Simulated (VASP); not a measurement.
**Lattice vibrations of MnS**

Aim: the phonon dispersion and thermal properties of MnS. The start is a computed cell from the Materials Project.

Method: PBEsol, spin-polarised from a ferromagnetic start (one magnetic atom a cell); plane waves and PAW (Mn, S), in the first sound run; inputs show where later runs differ, in VASP 6.6.1.

## (1) Starting point

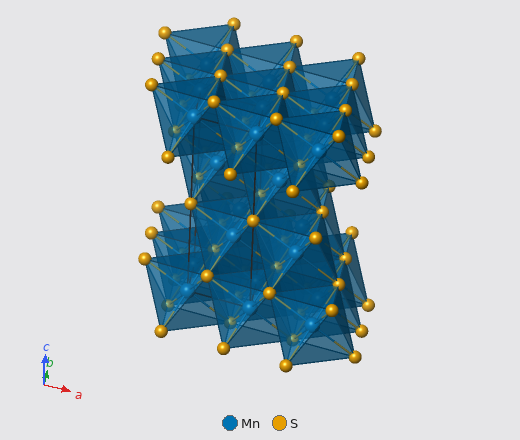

The cell as given, slightly off an axis (manganese blue, sulfur orange). 2×2×1 cells are drawn. This picture shows the conventional cell, with its axes. Some periodic images of atoms are drawn too.

Coordinates:

```xyz
2
Lattice="1.8300 1.0565 2.9709 -1.8300 1.0565 2.9709 0.0000 -2.1131 2.9709" Properties=species:S:1:pos:R:3 pbc="T T T"
Mn    0.0000    0.0000    0.0000
S     0.0000    0.0000    4.4564
```

## (2) Relax the host

First cell and atoms are relaxed at a raised cutoff, so that later runs start from this functional's own cell.

INCAR reads:

```
SYSTEM = MnS
PREC = Accurate
ENCUT = 360
EDIFF = 1E-06
NELM = 120
ISMEAR = 0
SIGMA = 0.05
LREAL = .FALSE.
ALGO = Normal
GGA = PS
NBANDS = 16
ISPIN = 2
MAGMOM = 4 0
LASPH = .TRUE.
LMAXMIX = 4
LORBIT = 11
LWAVE = .FALSE.
LCHARG = .FALSE.
KPAR = 4
IBRION = 2
NSW = 40
ISIF = 3
EDIFFG = -0.02
POTIM = 0.4
```

POSCAR reads:

```
MnS
1.0
    1.8299960138      1.0565486912      2.9709202777
   -1.8299960138      1.0565486912      2.9709202777
    0.0000000000     -2.1130973823      2.9709202777
Mn S
1 1
Direct
    0.0000000000      0.0000000000      0.0000000000
    0.5000000000      0.5000000000      0.5000000000
```

KPOINTS reads:

```
Automatic mesh
0
Gamma
6 6 6
0 0 0
```

PAW data sets: Mn and S (PBE family, release 64).

Started as:

```
> mpirun -np 4 vasp_std
```

The log of the run:

```text
[banner, memory and clock lines left out]
running    4 mpi-ranks, on    1 nodes
 distrk:  each k-point on    1 cores,    4 groups
 distr:  one band on    1 cores,    1 groups

 POSCAR found type information on POSCAR MnS
 POSCAR found :  2 types and       2 ions
|                                                                             |
|               ----> ADVICE to this user running VASP <----                  |
|                                                                             |
|     You enforced a specific xc type in the INCAR file but a different       |
|     [... a line on the potential file left out ...]
|     I HOPE YOU KNOW WHAT YOU ARE DOING!                                     |
|                                                                             |

 LDA part: xc-table for (Slater+PW92), standard interpolation
 POSCAR, INCAR and KPOINTS ok, starting setup
 FFT: planning ... GRIDC
 FFT: planning ... GRID_SOFT
 FFT: planning ... GRID
 WAVECAR not read
 entering main loop
       N       E                     dE             d eps       ncg     rms          rms(c)
DAV:   1     0.447961181287E+02    0.44796E+02   -0.44303E+03  2144   0.594E+02
DAV:   2    -0.127672034543E+02   -0.57563E+02   -0.49239E+02  2320   0.144E+02
DAV:   3    -0.159910500947E+02   -0.32238E+01   -0.31641E+01  2648   0.389E+01
DAV:   4    -0.160606127956E+02   -0.69563E-01   -0.69534E-01  2408   0.561E+00
DAV:   5    -0.160633124058E+02   -0.26996E-02   -0.26996E-02  2912   0.120E+00    0.123E+01
DAV:   6    -0.152393196756E+02    0.82399E+00   -0.88104E+00  2592   0.492E+01    0.161E+01
DAV:   7    -0.148953759210E+02    0.34394E+00   -0.15404E+00  2440   0.228E+01    0.727E+00
DAV:   8    -0.149057173863E+02   -0.10341E-01   -0.63942E-02  2880   0.220E+00    0.382E+00
DAV:   9    -0.148908918299E+02    0.14826E-01   -0.20306E-02  2952   0.158E+00    0.856E-01
DAV:  10    -0.148955803742E+02   -0.46885E-02   -0.45825E-03  2712   0.510E-01    0.243E-01
DAV:  11    -0.148951084307E+02    0.47194E-03   -0.71498E-04  3056   0.346E-01    0.112E-01
DAV:  12    -0.148951421690E+02   -0.33738E-04   -0.35858E-04  2896   0.112E-01    0.944E-02
DAV:  13    -0.148951272778E+02    0.14891E-04   -0.73337E-05  3104   0.112E-01    0.408E-02
DAV:  14    -0.148951304286E+02   -0.31508E-05   -0.89347E-06  2960   0.394E-02    0.287E-02
DAV:  15    -0.148951324108E+02   -0.19822E-05   -0.18348E-06  2248   0.195E-02    0.477E-03
DAV:  16    -0.148951323815E+02    0.29268E-07   -0.35097E-07  1168   0.472E-03
   1 F= -.14895132E+02 E0= -.14894175E+02  d E =-.148951E+02  mag=     4.6059
 curvature:   0.00 expect dE= 0.000E+00 dE for cont linesearch  0.000E+00
 trial: gam= 0.00000 g(F)=  0.769E-60 g(S)=  0.117E+00 ort = 0.000E+00 (trialstep = 0.100E+01)
 search vector abs. value=  0.117E+00
 bond charge predicted
       N       E                     dE             d eps       ncg     rms          rms(c)
DAV:   1    -0.153765537603E+02   -0.48142E+00   -0.91114E+00  2136   0.441E+01    0.702E+00
DAV:   2    -0.149974202626E+02    0.37913E+00   -0.71393E-01  2408   0.146E+01    0.540E+00
DAV:   3    -0.149910834012E+02    0.63369E-02   -0.93056E-02  2704   0.288E+00    0.166E+00
DAV:   4    -0.149807889278E+02    0.10294E-01   -0.31460E-02  2840   0.111E+00    0.934E-01
DAV:   5    -0.149793682929E+02    0.14206E-02   -0.16361E-03  2816   0.656E-01    0.670E-01
DAV:   6    -0.149784910346E+02    0.87726E-03   -0.85265E-04  2608   0.224E-01    0.121E-01
DAV:   7    -0.149784800761E+02    0.10958E-04   -0.10328E-04  3096   0.114E-01    0.765E-02
DAV:   8    -0.149784749663E+02    0.51099E-05   -0.25524E-05  2648   0.460E-02    0.391E-02
DAV:   9    -0.149784743648E+02    0.60148E-06   -0.17323E-06  2160   0.154E-02
   2 F= -.14978474E+02 E0= -.14978034E+02  d E =-.833420E-01  mag=     4.4442
[...]
3 F= -.14979872E+02 E0= -.14979384E+02  d E =-.847393E-01  mag=     4.4408
[...]
4 F= -.14978769E+02 E0= -.14978136E+02  d E =-.836364E-01  mag=     4.4037
[...]
5 F= -.14980038E+02 E0= -.14979487E+02  d E =-.849055E-01  mag=     4.4307
 curvature:  -0.10 expect dE=-0.465E-05 dE for cont linesearch -0.104E-05
 ZBRENT: interpolating
 opt :   1.1401  next Energy=   -14.980042 (dE=-0.849E-01)
 bond charge predicted
       N       E                     dE             d eps       ncg     rms          rms(c)
DAV:   1    -0.149802467120E+02   -0.20888E-03   -0.51547E-03  2104   0.107E+00    0.166E-01
DAV:   2    -0.149800445545E+02    0.20216E-03   -0.43448E-04  2384   0.372E-01    0.137E-01
DAV:   3    -0.149800391061E+02    0.54484E-05   -0.47377E-05  2792   0.666E-02    0.374E-02
DAV:   4    -0.149800320872E+02    0.70189E-05   -0.19269E-05  2856   0.255E-02    0.206E-02
DAV:   5    -0.149800308969E+02    0.11903E-05   -0.12324E-06  1656   0.202E-02    0.149E-02
DAV:   6    -0.149800298011E+02    0.10957E-05   -0.53177E-07  1112   0.592E-03    0.328E-03
DAV:   7    -0.149800296902E+02    0.11093E-06   -0.13731E-07  1096   0.486E-03
   6 F= -.14980030E+02 E0= -.14979501E+02  d E =-.848973E-01  mag=     4.4354
 curvature:  -0.45 expect dE=-0.232E-04 dE for cont linesearch -0.761E-05
 trial: gam=-0.01155 g(F)=  0.765E-59 g(S)=  0.513E-04 ort = 0.141E-02 (trialstep = 0.103E+01)
 search vector abs. value=  0.345E-04
 reached required accuracy - stopping structural energy minimisation
```

The job ended after 15 s (4 MPI ranks of Intel Xeon 6975P-C (Granite Rapids), shared host; peak memory 0.59 GiB).

The logs omit lines about the potential files and the build; timing stands in the text.

OUTCAR, selected parts (step 2):

```text
ion  position               nearest neighbor table
   1  0.000  0.000  0.000-   2 2.58   2 2.58   2 2.58   2 2.58   2 2.58   2 2.58
   2  0.500  0.500  0.500-   1 2.58   1 2.58   1 2.58   1 2.58   1 2.58   1 2.58

  LATTYP: Found a trigonal (rhomboedric) cell.
 ALAT       =     3.6457575130
 COS(alpha) =     0.4960879726

 Subroutine GETGRP returns: Found 12 space group operations
 (whereof 12 operations were pure point group operations)

The static configuration has the point symmetry D_3d.

 Found     32 irreducible k-points:

   k-points           NKPTS =     32   k-points in BZ     NKDIM =     32   number of bands    NBANDS=     16

   dimension x,y,z NGX =    24 NGY =   24 NGZ =   24
   dimension x,y,z NGXF=    48 NGYF=   48 NGZF=   48

   ENCUT  =  360.0 eV  26.46 Ry    5.14 a.u.   5.64  5.64  5.64*2*pi/ulx,y,z

   NELECT =      13.0000    total number of electrons

 k-points in reciprocal lattice and weights: Automatic mesh
   0.00000000  0.00000000  0.00000000       0.005
   0.16666667 -0.00000000 -0.00000000       0.028
   0.33333333  0.00000000 -0.00000000       0.028
   0.50000000  0.00000000 -0.00000000       0.014
   0.16666667  0.16666667 -0.00000000       0.028
   0.33333333  0.16666667  0.00000000       0.056
   0.50000000  0.16666667  0.00000000       0.056
  -0.33333333  0.16666667  0.00000000       0.056
  -0.16666667  0.16666667  0.00000000       0.028
[...]
-0.33333333  0.50000000  0.33333333       0.028
   0.50000000  0.50000000  0.50000000       0.005

 average (electrostatic) potential at core
       1 -43.2555       2 -85.5638

 E-fermi :   6.6091

 spin component 1
 k-point     1 :       0.0000    0.0000    0.0000
  band No.  band energies     occupation
    ...
      5       3.4168      1.00000
      6       3.4168      1.00000
      7       4.7397      1.00000
      8       4.7397      1.00000
      9       4.7739      1.00000
     10       9.3523      0.00000
     11      15.5485      0.00000
     12      15.5485      0.00000
     13      15.6018      0.00000
     14      17.3730      0.00000
    ...

 k-point     2 :       0.1667   -0.0000   -0.0000
  band No.  band energies     occupation
    ...
      5       3.4834      1.00000
      6       3.4901      1.00000
      7       4.2380      1.00000
      8       5.7430      1.00000
      9       5.7592      1.00000
     10      10.6636      0.00000
     11      14.0612      0.00000
     12      15.1485      0.00000
     13      15.1906      0.00000
     14      17.1768      0.00000
    ...

 k-point     3 :       0.3333    0.0000   -0.0000
  band No.  band energies     occupation
    ...
      3       1.7330      1.00000
      4       1.7509      1.00000
      5       3.8273      1.00000
      6       3.8346      1.00000
      7       4.3099      1.00000
      8       7.0215      0.00000
      9       7.0247      0.00000
     10      10.2774      0.00000
     11      13.1608      0.00000
     12      13.1959      0.00000
    ...

 k-point     4 :       0.5000    0.0000   -0.0000
  band No.  band energies     occupation
    ...
      3       1.4295      1.00000
      4       1.4482      1.00000
      5       4.0152      1.00000
      6       4.0225      1.00000
      7       4.4574      1.00000
      8       7.6315      0.00000
      9       7.6366      0.00000
     10       9.5523      0.00000
     11      12.1576      0.00000
     12      12.1967      0.00000
    ...

 k-point     5 :       0.1667    0.1667   -0.0000
  band No.  band energies     occupation
    ...
      5       3.1212      1.00000
      6       3.4991      1.00000
      7       4.9303      1.00000
      8       4.9471      1.00000
      9       5.3340      1.00000
     10      11.4897      0.00000
     11      13.8586      0.00000
     12      14.0524      0.00000
     13      15.5406      0.00000
     14      15.5670      0.00000
    ...

 k-point     6 :       0.3333    0.1667    0.0000
  band No.  band energies     occupation
    ...
      5       3.4313      1.00000
      6       3.8531      1.00000
      7       4.4466      1.00000
      8       5.5112      1.00000
      9       6.4061      1.00000
     10      11.3812      0.00000
     11      12.4137      0.00000
     12      13.9835      0.00000
     13      15.0899      0.00000
     14      17.2781      0.00000
    ...

  Total       -0.0339240     -0.0339240      0.0189493      0.0000000      0.0000000      0.0000000
  in kB       -1.7350181     -1.7350181      0.9691488      0.0000000      0.0000000      0.0000000
  external PRESSURE =      -0.8336291 kB  Pullay stress =       0.0000000 kB

  energy-cutoff  :      360.00
  volume of cell :       31.33
      direct lattice vectors                 reciprocal lattice vectors
     1.771401376  1.022719061  2.881965381     0.282262398  0.162964271  0.115661810
    -1.771401376  1.022719061  2.881965381    -0.282262398  0.162964271  0.115661810
     0.000000000 -2.045438122  2.881965381     0.000000000 -0.325928543  0.115661810

 POSITION                                       TOTAL-FORCE (eV/Angst)
 -----------------------------------------------------------------------------------
     -0.00000      0.00000      0.00000         0.000000     -0.000000     -0.000000
      0.00000      0.00000      4.32295        -0.000000      0.000000      0.000000
 -----------------------------------------------------------------------------------
    total drift:                               -0.000000     -0.000000     -0.000000

  FREE ENERGIE OF THE ION-ELECTRON SYSTEM (eV)
  ---------------------------------------------------
  free  energy   TOTEN  =       -14.9800296902 eV

  energy  without entropy=      -14.9789727083  energy(sigma->0) =      -14.97950120

 reached required accuracy - stopping structural energy minimisation

 total charge
# of ion       s       p       d       tot
------------------------------------------
    1        0.246   0.262   4.969   5.476
    2        1.325   2.393   0.000   3.718
--------------------------------------------------
tot          1.571   2.655   4.969   9.194

 magnetization (x)
# of ion       s       p       d       tot
------------------------------------------
    1        0.055   0.046   3.917   4.017
    2        0.029   0.059   0.000   0.087
--------------------------------------------------
tot          0.083   0.104   3.917   4.104

[... 6 further parts left out ...]
```

The cell holds one magnetic atom, so no antiferromagnetic order fits into it. The k-mesh is coarse for a metal. The PAW data sets were made with PBE, which is usual practice but a small mismatch for other functionals. After so large a change of volume the plane waves of the start cell no longer fit, so the final stress carries a basis-set error. The data set Mn keeps the semicore shell frozen, which is cheaper and a little less accurate. The run keeps the 12 symmetry operations of its start, so it cannot find a distortion of lower symmetry.

Relaxation path:

```
step  energy less that of the first step (eV)  largest force (eV/Å)  pressure (GPa)  volume (Å³)
   1                                   0.0000                0.0000           -6.62        34.47
   2                                  -0.0833                0.0000           -1.21        31.70
   3                                  -0.0847                0.0000           -0.43        31.43
   4                                  -0.0836                0.0000            1.00        30.89
   5                                  -0.0849                0.0000            0.07        31.26
   6                                  -0.0849                0.0000           -0.08        31.33
```

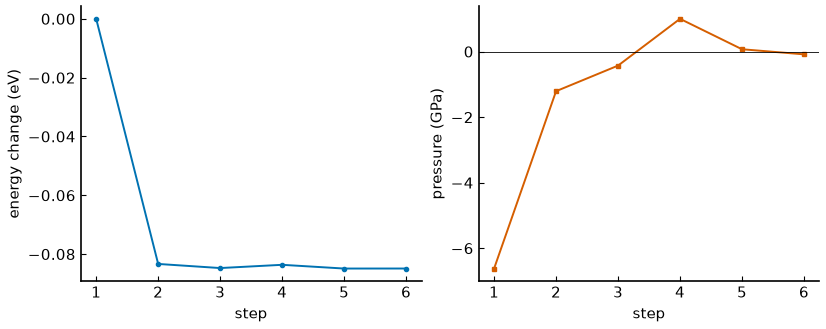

Energy and pressure along the relaxation.

```
conventional cell, symmetrised  before  after  change
                         a (Å)   3.660  3.543  -3.2 %
                         b (Å)   3.660  3.543  -3.2 %
                         c (Å)   8.913  8.646  -3.0 %
              volume (Å³/atom)   17.23  15.66  -9.1 %
```

Final coordinates:

```cif
data_structure
_symmetry_space_group_name_H-M 'P 1'
_symmetry_Int_Tables_number 1
_cell_length_a 3.5341
_cell_length_b 3.5341
_cell_length_c 3.5341
_cell_angle_alpha 60.164
_cell_angle_beta 60.164
_cell_angle_gamma 60.164
_cell_volume 31.33
loop_
_atom_site_label
_atom_site_type_symbol
_atom_site_fract_x
_atom_site_fract_y
_atom_site_fract_z
_atom_site_occupancy
Mn1 Mn 0.00000 0.00000 0.00000 1
S2 S 0.50000 0.50000 0.50000 1
```

This step gave:

* electronic cycles: 54
* electrons: 13
* free energy (TOTEN): -14.98 eV
* energy at zero smearing: -14.98 eV
* Fermi energy: 6.609 eV
* pressure: -0.08336 GPa
* moment of the cell, from the last line of the log: 4.44 μB
* metallic: yes

Spin moment in the PAW sphere by atom:

```
atom  spin moment in the PAW sphere (μB)
 Mn1                                4.02
  S2                                0.09
```

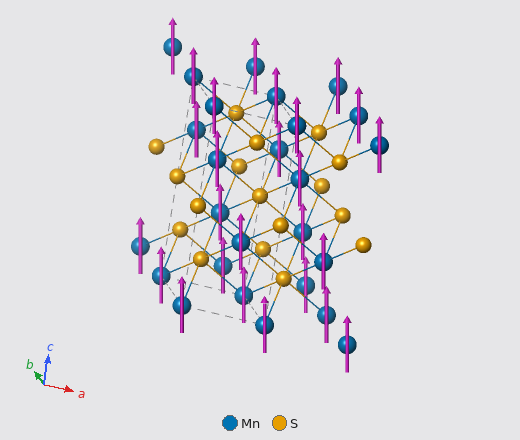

Spin moment in the PAW sphere as arrows, the longest 4.02 μB. Up and down stand for the sign. Arrows give size and sign along the axis of quantisation, drawn up and down the page. Bonds to atoms that aren't drawn are left out. 2×2×1 conventional cells are drawn. Some periodic images of atoms are drawn too.

The run ended after 6 ionic steps, 0.085 eV below its first step, once forces and stress met EDIFFG = -0.02.

(Part 1 of 4 ends here.)

[Lines on the potential files, build, host, timing and source positions are cut from VASP's logs without a mark.]

[Logs are printed without paths, hosts, clocks, repeated set-up lines and the standing remarks that a program may print on its own settings, such as how far it seeks lower states.]

[Hosts, paths, dates, database ids (printed as entryN), source tags and the programs' standing remarks are cut or masked in the printed files.]

[Runs that stopped without an error message from VASP are left out.]
